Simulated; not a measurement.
# Charge state −1 of Sc_Ca in CaO (Fm-3m)

One charge state (−1) of a substitutional impurity in CaO (Fm-3m), run in a cell of 54 host atoms with 1 Ca taken out and 1 Sc put in.

Calculated with an electronic-structure code; plane-wave PAW DFT, r2SCAN; relaxation and single points of a defect supercell at fixed charge in a uniform background.

### Step 1. Set-up

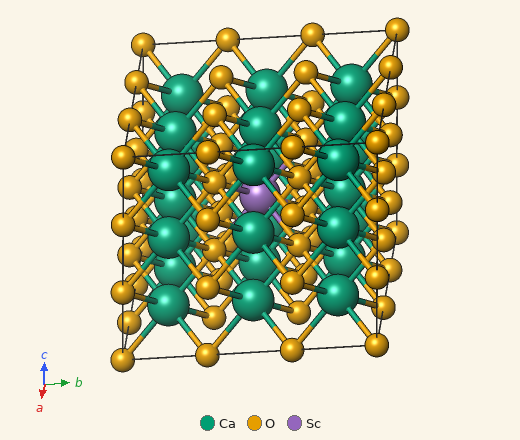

The starting structure, seen slightly off an axis (calcium teal, oxygen orange, scandium purple). Bonds to atoms that aren't drawn are left out. Some periodic images of atoms are drawn too.

The cell holds 54 atoms: 26 Ca, 27 O and 1 Sc. Its edges and angles: a = 10.173 Å, b = 10.173 Å, c = 10.173 Å, α = 60.0°, β = 60.0°, γ = 60.0°. It derives from CaO (space group Fm-3m). Nearest the centre at fractional (0.667, 0.667, 0.333): Sc51 at 0.00 Å, O28 at 2.40 Å, O44 at 2.40 Å, O32 at 2.40 Å, O34 at 2.40 Å, O46 at 2.40 Å, O50 at 2.40 Å, Ca21 at 3.39 Å. The cell carries charge −1.

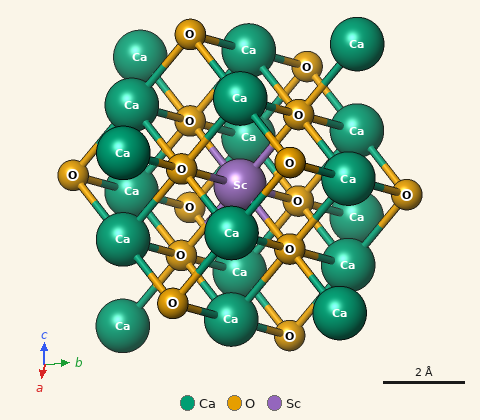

The atoms within 5 Å of the centre.

The host's dielectric constants go in as inputs: 3.85 for the electrons alone, 16.67 with the ions, computed on the host (DFPT, PBEsol, on the r2SCAN cell), and a cell off the functional's own equilibrium shifts the ionic part.

The cell's shortest repeat is 10.2 Å.

### Step 2. Geometry, r2SCAN

Each atom starts 0.05 Å or so off its site in a random direction: a symmetric start keeps its symmetry, and would miss off-centre moves and Jahn–Teller distortions. Forces are taken at one point at (¼, ¼, ¼). The cell holds 1 electron more than the neutral one, with a uniform background that keeps it neutral on the whole.

File qm1.relax/input.yaml:

```yaml
crystal:
  lattice:
    - [0.0, 7.19307716, 7.19307716]
    - [7.19307716, 0.0, 7.19307716]
    - [7.19307716, 7.19307716, 0.0]
  atoms:
    - { symbol: Ca, position: [0.0, 0.0, 0.0] }
    - { symbol: O, position: [0.16666667, 0.16666667, 0.16666667] }
    - { symbol: Ca, position: [0.0, 0.0, 0.33333333] }
    - { symbol: O, position: [0.16666667, 0.16666667, 0.5] }
    - { symbol: Ca, position: [0.0, 0.0, 0.66666667] }
    - { symbol: O, position: [0.16666667, 0.16666667, 0.83333333] }
    - { symbol: Ca, position: [0.0, 0.33333333, 0.0] }
    - { symbol: O, position: [0.16666667, 0.5, 0.16666667] }
    - { symbol: Ca, position: [0.0, 0.33333333, 0.33333333] }
    - { symbol: O, position: [0.16666667, 0.5, 0.5] }
    - { symbol: Ca, position: [0.0, 0.33333333, 0.66666667] }
    - { symbol: O, position: [0.16666667, 0.5, 0.83333333] }
    - { symbol: Ca, position: [0.0, 0.66666667, 0.0] }
    - { symbol: O, position: [0.16666667, 0.83333333, 0.16666667] }
    - { symbol: Ca, position: [0.0, 0.66666667, 0.33333333] }
    - { symbol: O, position: [0.16666667, 0.83333333, 0.5] }
    - { symbol: Ca, position: [0.0, 0.66666667, 0.66666667] }
    - { symbol: O, position: [0.16666667, 0.83333333, 0.83333333] }
    - { symbol: Ca, position: [0.33333333, 0.0, 0.0] }
    - { symbol: O, position: [0.5, 0.16666667, 0.16666667] }
    - { symbol: Ca, position: [0.33333333, 0.0, 0.33333333] }
    - { symbol: O, position: [0.5, 0.16666667, 0.5] }
    - { symbol: Ca, position: [0.33333333, 0.0, 0.66666667] }
    - { symbol: O, position: [0.5, 0.16666667, 0.83333333] }
    - { symbol: Ca, position: [0.33333333, 0.33333333, 0.0] }
    - { symbol: O, position: [0.5, 0.5, 0.16666667] }
    - { symbol: Ca, position: [0.33333333, 0.33333333, 0.33333333] }
    - { symbol: O, position: [0.5, 0.5, 0.5] }
    - { symbol: Ca, position: [0.33333333, 0.33333333, 0.66666667] }
    - { symbol: O, position: [0.5, 0.5, 0.83333333] }
    - { symbol: Ca, position: [0.33333333, 0.66666667, 0.0] }
    - { symbol: O, position: [0.5, 0.83333333, 0.16666667] }
    - { symbol: Ca, position: [0.33333333, 0.66666667, 0.33333333] }
    - { symbol: O, position: [0.5, 0.83333333, 0.5] }
    - { symbol: Ca, position: [0.33333333, 0.66666667, 0.66666667] }
    - { symbol: O, position: [0.5, 0.83333333, 0.83333333] }
    - { symbol: Ca, position: [0.66666667, 0.0, 0.0] }
    - { symbol: O, position: [0.83333333, 0.16666667, 0.16666667] }
    - { symbol: Ca, position: [0.66666667, 0.0, 0.33333333] }
    - { symbol: O, position: [0.83333333, 0.16666667, 0.5] }
    - { symbol: Ca, position: [0.66666667, 0.0, 0.66666667] }
    - { symbol: O, position: [0.83333333, 0.16666667, 0.83333333] }
    - { symbol: Ca, position: [0.66666667, 0.33333333, 0.0] }
    - { symbol: O, position: [0.83333333, 0.5, 0.16666667] }
    - { symbol: Ca, position: [0.66666667, 0.33333333, 0.33333333] }
    - { symbol: O, position: [0.83333333, 0.5, 0.5] }
    - { symbol: Ca, position: [0.66666667, 0.33333333, 0.66666667] }
    - { symbol: O, position: [0.83333333, 0.5, 0.83333333] }
    - { symbol: Ca, position: [0.66666667, 0.66666667, 0.0] }
    - { symbol: O, position: [0.83333333, 0.83333333, 0.16666667] }
    - { symbol: Sc, position: [0.66666667, 0.66666667, 0.33333333] }
    - { symbol: O, position: [0.83333333, 0.83333333, 0.5] }
    - { symbol: Ca, position: [0.66666667, 0.66666667, 0.66666667] }
    - { symbol: O, position: [0.83333333, 0.83333333, 0.83333333] }
  host:
    repeats: [3, 3, 3]
    atoms:
      - { symbol: Ca, position: [0.0, 0.0, 0.0] }
      - { symbol: O, position: [0.5, 0.5, 0.5] }
total_charge: -1
basis:
  ecutwfc: 500
  xc_grid: 2
hamiltonian:
  xc: r2scan
  pseudopotentials: { kind: paw, paw: { folder: soft_1 } }
kpoints:
  mp_grid: { grid: [1, 1, 1], shift: [0.25, 0.25, 0.25] }
scf:
  occupations: { method: fixed }
  max_iter: 80
output:
  forces: true
  charged_corrections:
    epsilon: 3.85
    static_epsilon: 16.67
    defect_position: [0.666667, 0.666667, 0.333333]
relax:
  f_tol: 0.02
  max_steps: 80
  random_displacement: { amplitude: 0.05, seed: 5617 }
checkpoint:
  write: "../qm1.relax.run"
  compress: false
  write_wavefunctions: true
  write_every: 100000
```

On the command line:

```bash
$ dft run input.yaml --threads 4 --pin off --max-ram 15073MiB --backend cpu --events-out ev --progress --plain --runs-dir out
```

Numbers of over 12 decimals in the logs are rounded to 6 here.

Log:

```text
[... repeated set-up lines and file paths are left out, and long positions are rounded to six places ...]
Engine: dft, x86_64-unknown-linux-gnu
Pseudopotentials: kind: paw
Pseudopotential: Ca, paw, valence charge 10, recommended cutoff 500 eV (meta_gga), soft_1/Ca.paw
Pseudopotential: O, paw, valence charge 6, recommended cutoff 500 eV (meta_gga), soft_1/O.paw
Pseudopotential: Sc, paw, valence charge 11, recommended cutoff 500 eV (meta_gga), soft_1/Sc.paw
Functional definition: r2SCAN
  parameter k0 = 0.174
  parameter k1 = 0.065
  parameter a1 = 4.9479
  exchange = r2scan_x(k0 = k0, k1 = k1, a1 = a1)
  correlation = r2scan_c
Crystal: 54 atoms, lattice volume = 744.345 Å³
Basis set: ecut = 500 eV, 18883 PW (Γ), exchange–correlation on 150×150×150 points (8 copies of the dense FFT grid, shifted against one another)
Bands: 271, of which v1, the nominal top of the filled ones, is band 217 counted from 1 (216 counted from 0)
Symmetry: 1 space group operations
k-points: 1
Non-local potential: Ca, projectors of the file, l = 0: 3, l = 1: 2, l = 2: 2
Non-local potential: O, projectors of the file, l = 0: 2, l = 1: 2, l = 2: 1
Non-local potential: Sc, projectors of the file, l = 0: 3, l = 1: 2, l = 2: 3, l = 3: 1
PAW form: soft (Blöchl's): semilocal exchange-correlation on the pseudo side does not see the compensation charge
PAW frozen core: Ca, regenerated for the run's functional (the file was generated under x = pbe(κ = 0.804, μ = 0.219515), c = pbe(β = 0.066725))
PAW frozen core: O, regenerated for the run's functional (the file was generated under x = pbe(κ = 0.804, μ = 0.219515), c = pbe(β = 0.066725))
PAW frozen core: Sc, regenerated for the run's functional (the file was generated under x = pbe(κ = 0.804, μ = 0.219515), c = pbe(β = 0.066725))
PAW one-centre angular grid: Ca, 302 points (default); XC on 160 Gauss nodes
PAW one-centre angular grid: O, 302 points (default); XC on 160 Gauss nodes
PAW one-centre angular grid: Sc, 590 points (default); XC on 224 Gauss nodes
Initial density: superposition of atomic densities (chi_scale 0.1, normalization cell, long waves kept (reshape's long-wave potential 0.10 eV rms))
Initial wavefunctions: pseudopotential atomic-orbital guess
Functional: x = r2scan, c = r2scan; τ floored in thin density (d = 2e-4 eV/Å³)
SCF iter   1: F=—  HF=-64950.636222 eV  |F-HF|=—  |Δ(HF+E_count)|=         —  Δρ=9.05e-2  dr2=5.68e1  dr2_τ=1.27e0  ethr=3.10e-3  ⟨swp⟩=6.0  Hψ=1265  notcnv=0  defer=54
preconditioner: auto → Resta (q_TF=auto, 2.494 Å⁻¹)  ε∞=3.1  [insulator: Δε(μ)=0.005 eV  Ē_g=17.991 eV  n_scr=180 (ndim 8)  ℏωp=26.3 eV  f_vac=0.000  ε∞_Penn≈3.1]
SCF iter   2: F=—  HF=-64944.903533 eV  |F-HF|=—  |Δ(HF+E_count)|=    5.73e0  Δρ=3.86e-2  dr2=1.25e1  dr2_τ=1.89e0  ethr=3.10e-3  ⟨swp⟩=6.0  Hψ=836  notcnv=0  defer=48
SCF iter   3: F=—  HF=-64944.587008 eV  |F-HF|=—  |Δ(HF+E_count)|=   3.17e-1  Δρ=1.90e-2  dr2=3.58e0  dr2_τ=1.72e-1  ethr=2.88e-3  ⟨swp⟩=4.0  Hψ=503  notcnv=0  defer=52
SCF iter   4: F=—  HF=-64945.896313 eV  |F-HF|=—  |Δ(HF+E_count)|=    1.31e0  Δρ=2.25e-2  dr2=6.56e0  dr2_τ=2.65e-1  ethr=8.24e-4  ⟨swp⟩=5.0  Hψ=524  notcnv=0  defer=52
SCF iter   5: F=—  HF=-64945.501299 eV  |F-HF|=—  |Δ(HF+E_count)|=   3.95e-1  Δρ=5.09e-3  dr2=1.10e-1  dr2_τ=1.25e-2  ethr=8.24e-4  ⟨swp⟩=6.0  Hψ=524  notcnv=0  defer=52
SCF iter   6: F=—  HF=-64945.531262 eV  |F-HF|=—  |Δ(HF+E_count)|=   3.00e-2  Δρ=1.69e-3  dr2=1.75e-2  dr2_τ=2.35e-3  ethr=2.53e-5  ⟨swp⟩=3.0  Hψ=510  notcnv=0  defer=52
SCF iter   7: F=—  HF=-64945.534290 eV  |F-HF|=—  |Δ(HF+E_count)|=   3.03e-3  Δρ=6.26e-4  dr2=2.63e-3  dr2_τ=2.75e-4  ethr=4.04e-6  ⟨swp⟩=4.0  Hψ=448  notcnv=0  defer=52
SCF iter   8: F=—  HF=-64945.536478 eV  |F-HF|=—  |Δ(HF+E_count)|=   2.19e-3  Δρ=2.33e-4  dr2=2.70e-4  dr2_τ=2.31e-5  ethr=6.05e-7  ⟨swp⟩=3.0  Hψ=491  notcnv=0  defer=52
SCF iter   9: F=—  HF=-64945.536667 eV  |F-HF|=—  |Δ(HF+E_count)|=   1.90e-4  Δρ=1.35e-4  dr2=1.08e-4  dr2_τ=9.22e-6  ethr=6.21e-8  ⟨swp⟩=2.0  Hψ=442  notcnv=0  defer=52
SCF iter  10: F=-64945.536659 eV  HF=-64945.536661 eV  |F-HF|=2.19e-6  |Δ(HF+E_count)|=   6.39e-6  Δρ=3.75e-5  dr2=9.01e-6  dr2_τ=7.27e-7  ethr=2.30e-9  ⟨swp⟩=5.0  Hψ=802  notcnv=0
SCF 1 converged in 10 iterations: F = -64945.536659 eV  dr2 = 9.01e-6
  greatest PAW one-centre occupation: 0.998 electrons in one spin orbital (limit 2), on the Sc atom at site 50 (counted from 0), in its partial waves of l = 0
relax step   1: F+E_penalty+E_count = -64945.53665874 eV  Δ(F+E_penalty+E_count) = +0.000e0 eV  max|allowed force component| = 8.958e-1 eV/Å  Δτ_max = 0.0000 Å  (10 SCF iters, dr2 threshold 1.00e-5 eV, accepted)
[... the SCF cycles and remarks between the steps are left out from here to the last step ...]
relax step   2: F+E_penalty+E_count = -64945.52460194 eV  Δ(F+E_penalty+E_count) = +1.206e-2 eV  max|allowed force component| = 1.074e0 eV/Å  Δτ_max = 0.1981 Å  (7 SCF iters, dr2 threshold 5.02e-5 eV, rejected (line search))
relax step   3: F+E_penalty+E_count = -64946.21053519 eV  Δ(F+E_penalty+E_count) = -6.739e-1 eV  max|allowed force component| = 3.620e-1 eV/Å  Δτ_max = 0.0966 Å  (10 SCF iters, accepted)
relax step   4: F+E_penalty+E_count = -64946.34118407 eV  Δ(F+E_penalty+E_count) = -1.306e-1 eV  max|allowed force component| = 1.458e-1 eV/Å  Δτ_max = 0.0751 Å  (7 SCF iters, dr2 threshold 8.19e-6 eV, accepted)
relax step   5: F+E_penalty+E_count = -64946.35055670 eV  Δ(F+E_penalty+E_count) = -9.373e-3 eV  max|allowed force component| = 3.923e-2 eV/Å  Δτ_max = 0.0190 Å  (6 SCF iters, dr2 threshold 3.45e-6 eV, accepted)
relax step   6: F+E_penalty+E_count = -64946.35150972 eV  Δ(F+E_penalty+E_count) = -9.530e-4 eV  max|allowed force component| = 2.624e-2 eV/Å  Δτ_max = 0.0050 Å  (7 SCF iters, accepted)
relax step   7: F+E_penalty+E_count = -64946.35202654 eV  Δ(F+E_penalty+E_count) = -5.168e-4 eV  max|allowed force component| = 1.192e-2 eV/Å  Δτ_max = 0.0069 Å  (7 SCF iters, accepted)
relax step   8: F+E_penalty+E_count = -64946.35219601 eV  Δ(F+E_penalty+E_count) = -1.695e-4 eV  max|allowed force component| = 7.300e-3 eV/Å  Δτ_max = 0.0030 Å  (6 SCF iters, accepted)
SCF iter   1: F=—  HF=-64946.350617 eV  |F-HF|=—  |Δ(HF+E_count)|=         —  Δρ=2.76e-4  dr2=7.45e-4  dr2_τ=1.85e-3  ethr=1.42e-6  ⟨swp⟩=5.0  Hψ=483  notcnv=0  defer=52
SCF iter   2: F=—  HF=-64946.350851 eV  |F-HF|=—  |Δ(HF+E_count)|=   2.34e-4  Δρ=1.21e-4  dr2=1.68e-4  dr2_τ=1.29e-5  ethr=1.72e-7  ⟨swp⟩=2.0  Hψ=507  notcnv=0  defer=52
SCF iter   3: F=—  HF=-64946.350871 eV  |F-HF|=—  |Δ(HF+E_count)|=   2.01e-5  Δρ=7.30e-5  dr2=7.07e-5  dr2_τ=4.00e-6  ethr=3.86e-8  ⟨swp⟩=3.0  Hψ=440  notcnv=0  defer=49
SCF iter   4: F=—  HF=-64946.352267 eV  |F-HF|=—  |Δ(HF+E_count)|=   1.40e-3  Δρ=2.30e-5  dr2=3.82e-6  dr2_τ=3.41e-7  ethr=1.63e-8  ⟨swp⟩=2.0  Hψ=439  notcnv=0  defer=49
SCF iter   5: F=—  HF=-64946.352268 eV  |F-HF|=—  |Δ(HF+E_count)|=   7.49e-7  Δρ=1.04e-5  dr2=7.60e-7  dr2_τ=9.85e-8  ethr=8.81e-10  ⟨swp⟩=2.0  Hψ=412  notcnv=0  defer=49
SCF iter   6: F=-64946.352268 eV  HF=-64946.352268 eV  |F-HF|=6.22e-9  |Δ(HF+E_count)|=   1.09e-9  Δρ=3.51e-6  dr2=6.83e-8  dr2_τ=7.09e-9  ethr=2.30e-11  ⟨swp⟩=2.0  Hψ=796  notcnv=0
SCF 9 converged in 6 iterations: F = -64946.352268 eV  dr2 = 6.83e-8
relax step   9: F+E_penalty+E_count = -64946.35226758 eV  Δ(F+E_penalty+E_count) = -7.157e-5 eV  max|allowed force component| = 4.931e-3 eV/Å  Δτ_max = 0.0024 Å  (6 SCF iters, accepted)
NSCF: frozen V_eff on 1 k-points
the band table was solved once a step of the walk had ended and its energy, with any forces and stress, was formed, with the checks that follow a solve (1240 applications of the Hamiltonian). They found nothing against the state; [...]
iter 1 solved again at ethr=1.56e-11 eV; its pass at ethr=3.10e-3 eV (dr2=6.79e-8 eV) is discarded
SCF iter   1: F=—  HF=-64946.352268 eV  |F-HF|=—  |Δ(HF+E_count)|=         —  Δρ=3.50e-6  dr2=6.83e-8  dr2_τ=7.09e-9  ethr=1.56e-11  ⟨swp⟩=1.0  Hψ=753  notcnv=0
SCF iter   2: F=-64946.352268 eV  HF=-64946.352268 eV  |F-HF|=8.35e-9  |Δ(HF+E_count)|=   9.71e-9  Δρ=1.86e-6  dr2=1.99e-8  dr2_τ=1.64e-9  ethr=1.56e-11  ⟨swp⟩=3.0  Hψ=682  notcnv=0
SCF 10 converged in 2 iterations: F = -64946.352268 eV  dr2 = 1.99e-8
NSCF: frozen V_eff on 1 k-points
the band table was solved once a step of the walk had ended and its energy, with any forces and stress, was formed, with the checks that follow a solve (875 applications of the Hamiltonian). They found nothing against the state; [...]
SCF converged after 2 iterations
Free energy (F): -64946.352268 eV
Harris-Foulkes:  -64946.352268 eV  (|F-HF|=8.35e-9)
Internal energy: -64946.352268 eV  (E = F + TS)
E sigma→0 (E₀):  -64946.352268 eV
Fermi energy:    11.939015 eV
--- Per-component energies (eV) ---
  E_band       = -3086.770915
  E_kinetic    = 11490.001989
  E_local      = -24192.960199  (includes V_loc(G=0)·N_el)
  E_nonlocal   = 3867.274161
  E_hartree    = 8061.064865
  E_xc         = -5366.586759
  E_vxc        = -7641.107035  (∫ρ·V_xc dr)
  E_paw        = -28094.872225  (= ΣΔE_a)
  E_vpaw       = -3201.976875  (= ΣTr[D̂ρ^β])
  E_aug_tail   = 0.007193  (compensation charges beyond the density's cutoff)
  E_vtau       = 469.859917  (kinetic-family band-sum trace: ∫τ·v_τ [+ j·A + Jᵃ·Aᵃ] dr)
  E_ewald      = -30703.443087
  E_core_change = -6.838206  (= ΣΔE_core)
  E_smearing   = -0.000000  (= −TS)
  E_closure    = 0.000000  (closes the sum)
  E_deformation_potential = -19.288891  (in the stress; not in F)
  Σ components = -64946.352268   (vs F -64946.352268, Δ=0.00e0)
--- Forces (eV/Å), atoms counted from 1 ---
  atom   1  Ca    -0.00081590     0.00101867     0.00216099
  atom   2  O     -0.00077326     0.00002238    -0.00022128
  [... 25 atoms left out ...]
  atom  28  O     -0.00060346     0.00030150    -0.00222336
  [... 3 atoms left out ...]
  atom  32  O      0.00122768    -0.00109880    -0.00058280
  atom  33  Ca    -0.00139500     0.00241764     0.00002991
  atom  34  O      0.00062393    -0.00177780    -0.00073678
  atom  35  Ca    -0.00209742     0.00198822     0.00168959
  [... 8 atoms left out ...]
  atom  44  O     -0.00191020     0.00077898    -0.00131400
  atom  45  Ca     0.00129534     0.00268480    -0.00224771
  atom  46  O     -0.00110975     0.00048149    -0.00046863
  [... 3 atoms left out ...]
  atom  50  O      0.00026122     0.00030726    -0.00123843
  atom  51  Sc     0.00400678     0.00066634    -0.00492478
  [... 3 atoms left out ...]
  max |Σ_I F_I| component: 2.34e-2 eV/Å
--- Charged-cell corrections in eV (Makov–Payne, q = -1.000 e, ε = 16.670) ---
  F (periodic)     = -64946.352268  (uncorrected; the corrections below are reported, never added to it)
  E_corr1          = +0.137647  (monopole, q²α_M/2εL)
  F Makov-Payne    = -64946.214620  (F + E_corr1; no measured alignment; for a localised charge, not one spread in a band: unchecked)
  no potential alignment in this run, which stands beside a crystal: run the host's input off dft write-host-input, and read the two finished runs by dft place-levels (neither reads a slab, a wire or a sheet, whose cell leaves a vacuum)
--- Band table (eV) ---
  k-point 0: bands = ["-41.2997", "-31.6238", "-31.6140", "-31.5367", [... 263 left out ...] "15.6504", "15.7857", "15.8158", "15.8255"]
--- Relaxed structure (9 steps of the walk, 8 accepted, 0 SCFs on fresh bases) ---
  F+E_penalty+E_count = -64946.35226758 eV   max|allowed force component| = 4.931e-3 eV/Å
  atoms:
    - { symbol: Ca, position: [0.000686, -0.001281, 0.000592] }
    - { symbol: O, position: [0.166443, 0.166768, 0.166392] }
    [... 25 atoms left out ...]
    - { symbol: O, position: [0.507193, 0.509891, 0.491411] }
    [... 3 atoms left out ...]
    - { symbol: O, position: [0.511166, 0.820011, 0.177935] }
    - { symbol: Ca, position: [0.333746, 0.666435, 0.333892] }
    - { symbol: O, position: [0.508954, 0.822829, 0.493056] }
    - { symbol: Ca, position: [0.333907, 0.666399, 0.666321] }
    [... 8 atoms left out ...]
    - { symbol: O, position: [0.824468, 0.509981, 0.174092] }
    - { symbol: Ca, position: [0.667756, 0.333445, 0.334649] }
    - { symbol: O, position: [0.822283, 0.512766, 0.489175] }
    [... 3 atoms left out ...]
    - { symbol: O, position: [0.826259, 0.822957, 0.175660] }
    - { symbol: Sc, position: [0.666747, 0.666401, 0.333512] }
    [... 3 atoms left out ...]
```

Wall time 2 min (4 threads of Intel Xeon Platinum 8259CL at 2.50GHz (Skylake/Cascade Lake), shared host); peak memory 2 GiB; 7.7 min of CPU time.

Step by step:

```
step  energy less that of the first step (eV)  largest force component (eV/Å)
   1                                   0.0000                          0.8958
   2                                   0.0121                          1.0745
   3                                  -0.6739                          0.3620
   4                                  -0.8045                          0.1458
   5                                  -0.8139                          0.0392
   6                                  -0.8149                          0.0262
   7                                  -0.8154                          0.0119
   8                                  -0.8155                          0.0073
   9                                  -0.8156                          0.0049
```

Relaxation step 2 was tried and not accepted.

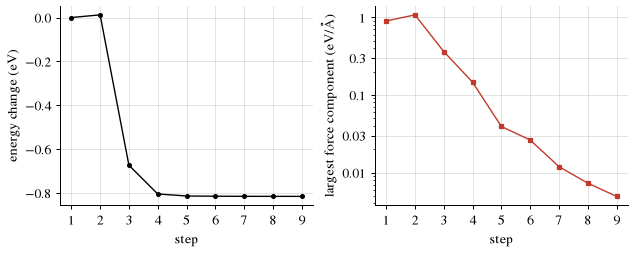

Energy and largest force along the relaxation.

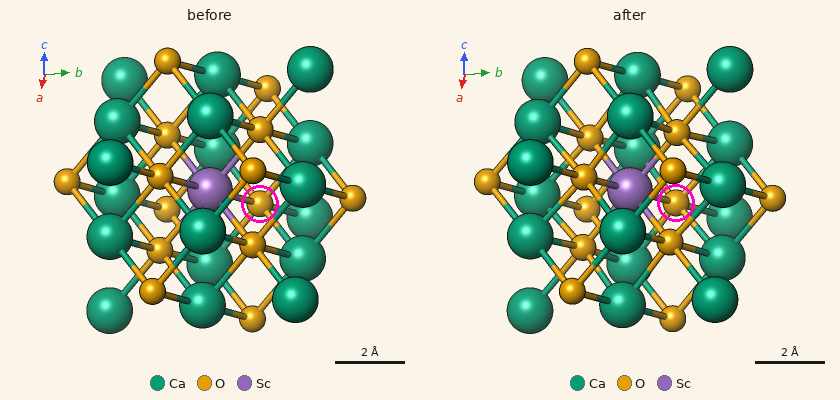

Before and after: the atoms that start within 5 Å of the centre. O32, which moves most, is ringed if it is among them.

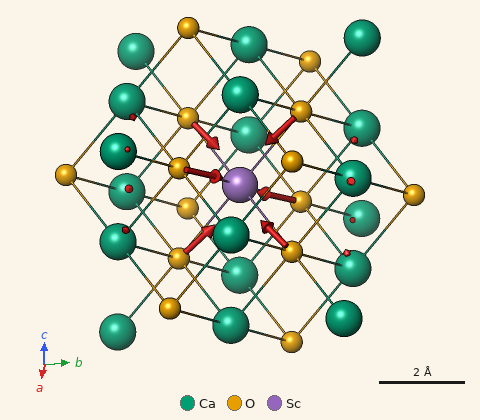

Displacements in the relaxation from the typed sites near the centre, exaggerated, the mean shift taken out; the longest in the cell stands for 0.16 Å.

The atoms that moved most (Å, from the sites as typed, ahead of the random displacement, the mean shift of all atoms taken out):

```
atom      dx      dy      dz  length
 O32  -0.015   0.159  -0.014   0.161
 O46   0.014  -0.159   0.014   0.161
 O44   0.125  -0.012   0.010   0.126
 O34  -0.125   0.013  -0.009   0.126
 O28   0.010  -0.012   0.125   0.126
 O50  -0.010   0.012  -0.124   0.125
Ca21  -0.012   0.014   0.012   0.022
 Ca9   0.012  -0.014  -0.012   0.022
```

The largest force component ends at 0.0049 eV/Å, within the tolerance of 0.02 eV/Å. The energy fell by 0.82 eV, counted from the randomly displaced start.

Neighbours of Sc51 at the end:

```
atom  distance (Å)
 O32         2.238
 O46         2.239
 O44         2.272
 O34         2.273
 O28         2.274
 O50         2.274
Ca37         3.372
 Ca9         3.372
Ca21         3.373
Ca47         3.373
Ca39         3.376
Ca45         3.376
Ca13         3.384
Ca15         3.385
Ca49         3.385
Ca33         3.385
```

(Continued in part 2 of 2.)

[Logs are printed without paths, hosts, clocks, repeated set-up lines and the standing remarks that a program may print on its own settings, such as how far it seeks lower states.]

[Hosts, paths, dates, database ids (printed as entryN), source tags and the programs' standing remarks are cut or masked in the printed files.]

[A defect's name tells the site on which it was built; relaxed atoms can leave that site.]

[For some hosts the program warned that the k-mesh of the response run may be too coarse for force constants and the static dielectric constant; such warnings are not shown here.]
